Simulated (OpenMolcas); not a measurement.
# Multiconfigurational calculation, with input and output: V³⁺

- system: V³⁺, among 4 point charges of −1 e at 1.69 Å, tetrahedron (Td), whose field is part of the energies.
- method: state-averaged CASSCF, active space 2 electrons in the shell 3d, basis ANO-RCC-VTZP, DKH2 scalar Hamiltonian, spin-orbit coupling by RASSI with atomic mean-field integrals (OpenMolcas)

Input file:
```
&GATEWAY
Coord
1

V 0.0 0.0 0.0
Basis=ANO-RCC-VTZP
Group=NoSym
NoMove
AngMom=0.0 0.0 0.0
AMFI
XField
4 Angstrom 0
0.975722 0.975722 0.975722 -1.000000
0.975722 -0.975722 -0.975722 -1.000000
-0.975722 0.975722 -0.975722 -1.000000
-0.975722 -0.975722 0.975722 -1.000000
&SEWARD
&RASSCF
FileOrb=start.orb
Symmetry=1
Spin=3
nActEl=2 0 0
Inactive=9
Ras2=5
CIRoot=10 10 1
SDav=10
CIMx=300
Iter=120 100
PrWF=0.3
OrbListing=Nothing
MaxOrb=0
>>> COPY $Project.JobIph JOB001
&RASSCF
FileOrb=start.orb
Symmetry=1
Spin=1
nActEl=2 0 0
Inactive=9
Ras2=5
CIRoot=15 15 1
SDav=15
CIMx=300
Iter=120 100
PrWF=0.3
OrbListing=Nothing
MaxOrb=0
>>> COPY $Project.JobIph JOB002
&RASSI
NrOfJobIphs=2 10 15
1 2 3 4 5 6 7 8 9 10
1 2 3 4 5 6 7 8 9 10 11 12 13 14 15
IphNames
JOB001
JOB002
EJob
SpinOrbit
DIPRint=1.0
SOCoupling=1000.0
Subsets=2
Property=9
'ANGMOM' 1 'ANGMOM' 2 'ANGMOM' 3 'MLTPL  1' 1 'MLTPL  1' 2 'MLTPL  1' 3
'AMFI' 1 'AMFI' 2 'AMFI' 3
SOProperty=3
'ANGMOM' 1 'ANGMOM' 2 'ANGMOM' 3
```

The file start.orb holds starting orbitals from an earlier step. A driver script formed the levels outside the program, from RASSI's spin-orbit matrix and the active-space energies, averaged over the components of each term or state.

Run as:
```bash
OMP_NUM_THREADS=1 MOLCAS_MEM=1689 MOLCAS_PROJECT=a pymolcas a.inp > a.log  # once for each step of the input, in one work folder
```

Log (extracts):
```
--- SEWARD ---
Basis set label: V.ANO-RCC...6S5P3D2F1G.

      Electronic valence basis set:
      ------------------
      Associated Effective Charge  23.000000 au
      Associated Actual Charge     23.000000 au
      Nuclear Model: Point charge

      Shell  nPrim  nBasis  Cartesian Spherical Contaminant
         s      21       6        X
         p      15       5        X
         d      10       3                 X
         f       6       2                 X
         g       4       1                 X
                  Relativistic Douglas-Kroll-Hess integrals:
                    - DKH order of Hamiltonian: 2
                    - DKH order of Properties : 0
                  Atomic mean-field integrals
--- RASSCF ---
Wave function specifications:
      -----------------------------

      Number of closed shell electrons          18
      Number of electrons in active shells       2
      Max number of holes in RAS1 space          0
      Max nr of electrons in RAS3 space          0
      Number of inactive orbitals                9
      Number of active orbitals                  5
      Number of secondary orbitals              45
      Spin quantum number                      1.0
      State symmetry                             1
Orbital specifications:
      -----------------------

      Symmetry species                           1
                                                 a
      Frozen orbitals                            0
      Inactive orbitals                          9
      Active orbitals                            5
      RAS1 orbitals                              0
      RAS2 orbitals                              5
      RAS3 orbitals                              0
      Secondary orbitals                        45
      Deleted orbitals                           0
      Number of basis functions                 59
      Number of CSFs                            10
      Number of root(s) required                10
      Iter CI   SX   CI       RASSCF       Energy    max ROT     max BLB   max BLB  Level Ln srch  Step   QN
          iter iter root      energy       change     param      element    value   shift minimum  type update
 Nr of preliminary CI iterations:   1
        1   1   12    0  -949.95752424    0.00E+00  -2.18E-01*   8  22 1 -3.26E-01*  0.24   0.00    SX    NO
        2   1   12    0  -950.11553716   -1.58E-01*  1.55E-02    6  17 1 -1.13E-01*  0.42   0.00    SX    NO
        3   1   12    0  -950.12293562   -7.40E-03*  8.65E-03    2  17 1 -1.38E-02*  0.38   0.00    SX    NO
        4   1   10    0  -950.12327971   -3.44E-04*  7.85E-04    6  17 1 -5.98E-03*  0.40   0.00    SX    NO
        5   1    9    0  -950.12329970   -2.00E-05*  4.19E-04    2  17 1 -6.72E-04*  0.39   0.91    QN   YES
        6   1    8    0  -950.12330105   -1.35E-06* -1.01E-04    7  11 1  2.11E-04*  0.39   1.24    QN   YES
        7   1    6    0  -950.12330113   -8.39E-08* -1.44E-05    9  10 1  4.54E-05   0.39   1.08    QN   YES
        8   1    6    0  -950.12330114   -2.92E-09   5.05E-06    8  13 1  1.10E-05   0.39   1.36    QN   YES
      Convergence after  8 iterations
        9   1    6    0  -950.12330114   -3.24E-10   5.05E-06    6  15 1  8.67E-07   0.39   1.36    QN   YES
      Natural orbitals and occupation numbers for root  1
      sym 1:  -0.000000  -0.000000   1.000000  -0.000000   1.000000
      Natural orbitals and occupation numbers for root  2
      sym 1:  -0.000000   0.074003   0.074003   0.925997   0.925997
      Natural orbitals and occupation numbers for root  3
      sym 1:   0.976334   0.023666   0.976334  -0.000000   0.023666
::    RASSCF root number  1 Total energy:   -950.15802849
::    RASSCF root number  2 Total energy:   -950.14744158
::    RASSCF root number  3 Total energy:   -950.14744158
::    RASSCF root number  4 Total energy:   -950.14744158
::    RASSCF root number  5 Total energy:   -950.13920282
::    RASSCF root number  6 Total energy:   -950.13920282
::    RASSCF root number  7 Total energy:   -950.13920282
::    RASSCF root number  8 Total energy:   -950.07168323
::    RASSCF root number  9 Total energy:   -950.07168323
::    RASSCF root number 10 Total energy:   -950.07168323
--- RASSCF ---
Wave function specifications:
      -----------------------------

      Number of closed shell electrons          18
      Number of electrons in active shells       2
      Max number of holes in RAS1 space          0
      Max nr of electrons in RAS3 space          0
      Number of inactive orbitals                9
      Number of active orbitals                  5
      Number of secondary orbitals              45
      Spin quantum number                      0.0
      State symmetry                             1
Orbital specifications:
      -----------------------

      Symmetry species                           1
                                                 a
      Frozen orbitals                            0
      Inactive orbitals                          9
      Active orbitals                            5
      RAS1 orbitals                              0
      RAS2 orbitals                              5
      RAS3 orbitals                              0
      Secondary orbitals                        45
      Deleted orbitals                           0
      Number of basis functions                 59
      Number of CSFs                            15
      Number of root(s) required                15
      Iter CI   SX   CI       RASSCF       Energy    max ROT     max BLB   max BLB  Level Ln srch  Step   QN
          iter iter root      energy       change     param      element    value   shift minimum  type update
 Nr of preliminary CI iterations:   1
        1   1   11    0  -950.05187433    0.00E+00  -1.56E-02   14  31 1 -6.83E-03*  0.39   0.00    SX    NO
        2   1   10    0  -950.05250027   -6.26E-04* -1.27E-03    6  17 1  7.03E-03*  0.38   0.00    SX    NO
        3   1    9    0  -950.05253943   -3.92E-05*  7.58E-04    2  17 1  6.80E-04*  0.38   0.00    SX    NO
        4   1    9    0  -950.05254237   -2.94E-06*  1.01E-04    6  17 1  4.72E-04*  0.38   0.00    SX    NO
        5   1    7    0  -950.05254261   -2.36E-07*  7.45E-05    6  15 1  4.25E-05   0.38   1.26    QN   YES
        6   1    5    0  -950.05254263   -2.16E-08*  5.68E-06    2  17 1 -7.42E-06   0.38   0.95    QN   YES
        7   1    3    0  -950.05254263   -1.60E-10  -7.23E-07    8  10 1 -1.85E-06   0.38   1.09    QN   YES
      Convergence after  7 iterations
        8   1    3    0  -950.05254263   -8.64E-12  -7.23E-07    8  10 1 -5.72E-07   0.38   1.09    QN   YES
      Natural orbitals and occupation numbers for root  1
      sym 1:   0.120910   0.019283   0.811520   0.236766   0.811520
      Natural orbitals and occupation numbers for root  2
      sym 1:   0.014540   0.232023   0.811520   0.130396   0.811520
      Natural orbitals and occupation numbers for root  3
      sym 1:   0.668050   0.303147   0.532964   0.452113   0.043725
::    RASSCF root number  1 Total energy:   -950.09091682
::    RASSCF root number  2 Total energy:   -950.09091682
::    RASSCF root number  3 Total energy:   -950.08247206
::    RASSCF root number  4 Total energy:   -950.08247206
::    RASSCF root number  5 Total energy:   -950.08247206
::    RASSCF root number  6 Total energy:   -950.05565458
::    RASSCF root number  7 Total energy:   -950.05276979
::    RASSCF root number  8 Total energy:   -950.05276979
::    RASSCF root number  9 Total energy:   -950.05276979
::    RASSCF root number 10 Total energy:   -950.04839162
::    RASSCF root number 11 Total energy:   -950.04839162
::    RASSCF root number 12 Total energy:   -950.04555431
::    RASSCF root number 13 Total energy:   -950.04555431
::    RASSCF root number 14 Total energy:   -950.04555431
::    RASSCF root number 15 Total energy:   -949.91147957
--- RASSI ---
SPIN-FREE ENERGIES:
  (Shifted by EMIN (a.u.) =       -950.1580284873)

 SF State       Relative EMIN(au)   Rel lowest level(eV)    D:o, cm**(-1)      L_eff

     1             0.0000000000        0.0000000000              0.0000         3.0
     2             0.0105869093        0.2880844783           2323.5580         3.0
     3             0.0105869093        0.2880844783           2323.5580         3.0
     4             0.0105869093        0.2880844783           2323.5580         3.0
     5             0.0188256717        0.5122726250           4131.7574         3.0
     6             0.0188256717        0.5122726250           4131.7574         3.0
     7             0.0188256717        0.5122726250           4131.7574         3.0
    11             0.0671116662        1.8262014698          14729.3082         2.2
    12             0.0671116662        1.8262014698          14729.3082         2.2
    13             0.0755564288        2.0559951682          16582.7194         2.1
    14             0.0755564288        2.0559951682          16582.7194         2.1
    15             0.0755564288        2.0559951682          16582.7194         2.1
    10             0.0863452563        2.3495741207          18950.5933         1.0
     8             0.0863452563        2.3495741207          18950.5933         1.0
     9             0.0863452563        2.3495741207          18950.5933         1.0
    16             0.1023739089        2.7857359768          22468.4759         4.0
    17             0.1052587021        2.8642351994          23101.6148         4.0
    18             0.1052587021        2.8642351994          23101.6148         4.0
    19             0.1052587021        2.8642351994          23101.6148         4.0
    20             0.1096368701        2.9833712183          24062.5116         3.9
    21             0.1096368701        2.9833712183          24062.5116         3.9
    22             0.1124741817        3.0605784009          24685.2296         3.9
    23             0.1124741817        3.0605784009          24685.2296         3.9
    24             0.1124741817        3.0605784009          24685.2296         3.9
    25             0.2465489139        6.7089377253          54111.2320         0.1
     Dipole printing threshold changed to   1.00000000E+00

++ Dipole transition strengths (spin-free states):
   -----------------------------------------------
     for osc. strength at least  1.00000000E+00

  ( Max oscillator strength is only    4.6204262513641670E-005 )
--
Eigenvalues of complex Hamiltonian:
   -----------------------------------
  (Shifted by EMIN (a.u.) =       -950.1580284873)

 SO State       Relative EMIN(au)   Rel lowest level(eV)    D:o, cm**(-1)     J-value

     1            -0.0001866074        0.0000000000              0.0000         2.4
     2            -0.0001866074        0.0000000000              0.0000         2.4
     3            -0.0001866074        0.0000000000              0.0000         2.4
     4             0.0101127054        0.2802585784           2260.4379         2.4
     5             0.0103963978        0.2879782410           2322.7012         2.6
     6             0.0103963978        0.2879782410           2322.7012         2.5
     7             0.0103963978        0.2879782410           2322.7012         2.5
     8             0.0104616990        0.2897551775           2337.0331         2.4
     9             0.0104616990        0.2897551775           2337.0331         2.4
    10             0.0107249444        0.2969184482           2394.8088         2.6
    11             0.0107249444        0.2969184482           2394.8088         2.7
    12             0.0107249444        0.2969184482           2394.8088         2.6
    13             0.0182175002        0.5008012792           4039.2347         2.4
    14             0.0182175002        0.5008012792           4039.2347         2.4
    15             0.0182175002        0.5008012792           4039.2347         2.4
    16             0.0184262500        0.5064816512           4085.0500         2.5
    17             0.0184262500        0.5064816512           4085.0500         2.7
    18             0.0196243495        0.5390836003           4348.0025         3.3
    19             0.0196243495        0.5390836003           4348.0025         2.3
    20             0.0196243495        0.5390836003           4348.0025         3.2
    21             0.0202339541        0.5556717861           4481.7952         3.2
    22             0.0670723046        1.8302082327          14761.6249         1.7
    23             0.0670723046        1.8302082327          14761.6249         1.7
    24             0.0754157051        2.0572437253          16592.7897         1.8
    25             0.0754157051        2.0572437253          16592.7897         1.7
    26             0.0754157051        2.0572437253          16592.7897         1.3
    27             0.0853665989        2.3280213393          18776.7584         0.1
    28             0.0858726092        2.3417905808          18887.8148         0.6
    29             0.0858726092        2.3417905808          18887.8148         1.0
    30             0.0858726092        2.3417905808          18887.8148         0.6
    31             0.0868942144        2.3695898759          19112.0313         1.5
    32             0.0868942144        2.3695898759          19112.0313         1.7
    33             0.0869865386        2.3721021443          19132.2941         1.8
    34             0.0869865386        2.3721021443          19132.2941         1.0
    35             0.0869865386        2.3721021443          19132.2941         1.8
    36             0.1023856758        2.7911340156          22512.0140         3.2
    37             0.1052688403        2.8695889187          23144.7955         1.8
    38             0.1052688403        2.8695889187          23144.7955         3.6
    39             0.1052688403        2.8695889187          23144.7955         3.8
    40             0.1096519056        2.9888581995          24106.7671         3.4
    41             0.1096519056        2.9888581995          24106.7671         2.8
Weights of the five most important spin-orbit-free states for each spin-orbit state.

 SO State  Total energy (au)           Spin-free states, spin, and weights
 -------------------------------------------------------------------------------------------------------
    1        -0.000187       1 1.0  0.9833    2 1.0  0.0079    3 1.0  0.0060    4 1.0  0.0026   15 0.0  0.0001
    2        -0.000187       1 1.0  0.9833    2 1.0  0.0079    4 1.0  0.0057    3 1.0  0.0030   13 0.0  0.0001
    3        -0.000187       1 1.0  0.9833    4 1.0  0.0082    3 1.0  0.0075    2 1.0  0.0008   14 0.0  0.0001
    4         0.010113       3 1.0  0.3333    2 1.0  0.3333    4 1.0  0.3333    5 1.0  0.0000    6 1.0  0.0000
    5         0.010396       2 1.0  0.4833    4 1.0  0.4765    1 1.0  0.0165    3 1.0  0.0093    5 1.0  0.0059
    6         0.010396       3 1.0  0.4799    4 1.0  0.2786    2 1.0  0.2106    1 1.0  0.0165    6 1.0  0.0057
    7         0.010396       3 1.0  0.4799    2 1.0  0.2753    4 1.0  0.2140    1 1.0  0.0165    6 1.0  0.0059
    8         0.010462       4 1.0  0.5678    3 1.0  0.2258    2 1.0  0.1632    6 1.0  0.0205    7 1.0  0.0116
    9         0.010462       2 1.0  0.4747    3 1.0  0.4120    4 1.0  0.0701    5 1.0  0.0178    7 1.0  0.0169
   10         0.010725       3 1.0  0.4937    4 1.0  0.4913    5 1.0  0.0048    2 1.0  0.0043    6 1.0  0.0036
   11         0.010725       2 1.0  0.4925    4 1.0  0.4846    3 1.0  0.0120    5 1.0  0.0046    7 1.0  0.0043
   12         0.010725       2 1.0  0.4924    3 1.0  0.4835    4 1.0  0.0133    6 1.0  0.0052    7 1.0  0.0042
```

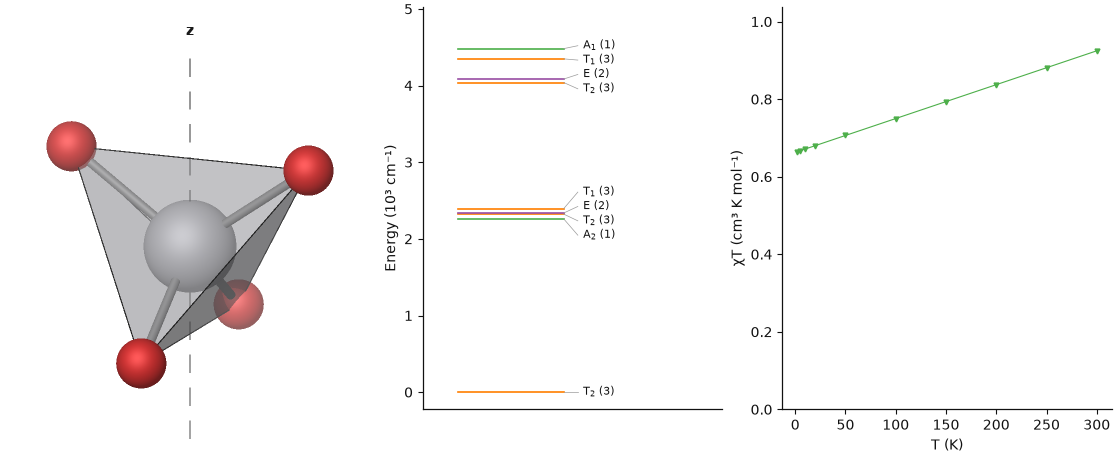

V³⁺ (3d²) among 4 point charges of −1 e at 1.69 Å, arranged as: tetrahedron (Td), with its levels and susceptibility. Labels give the representation in O, Td, D4 or D3 as the site allows (double group for half-integer spin) where it could be assigned and, in brackets, the degeneracy; spin-free states, where drawn, share the zero of the spin-orbit levels. Powder susceptibility by Van Vleck's formula. The ground level is T₂, 3-fold degenerate, 100 % from states of spin multiplicity 3. The next level lies at 2,260 cm⁻¹ (A₂). χT is 0.664 cm³ K mol⁻¹ at 2 K and 0.925 at 300 K, an effective moment of 2.72 μB.

Summary:

```tsv
quantity	value
outcome	converged
energy of the lowest spin-free term	−950.15803 hartree
energy of the lowest spin-orbit level	−950.15822 hartree
largest spread among components of a term	0.0 cm⁻¹
hardware	1 thread of Arm Neoverse V2, 24 GiB of memory available, shared host
wall time	5.1 s
```

Remarks:

Without dynamic correlation the splittings between terms come out too large, often by 20 to 50 %. To bear in mind: point charges lack covalency, field too small at true ligand charges.
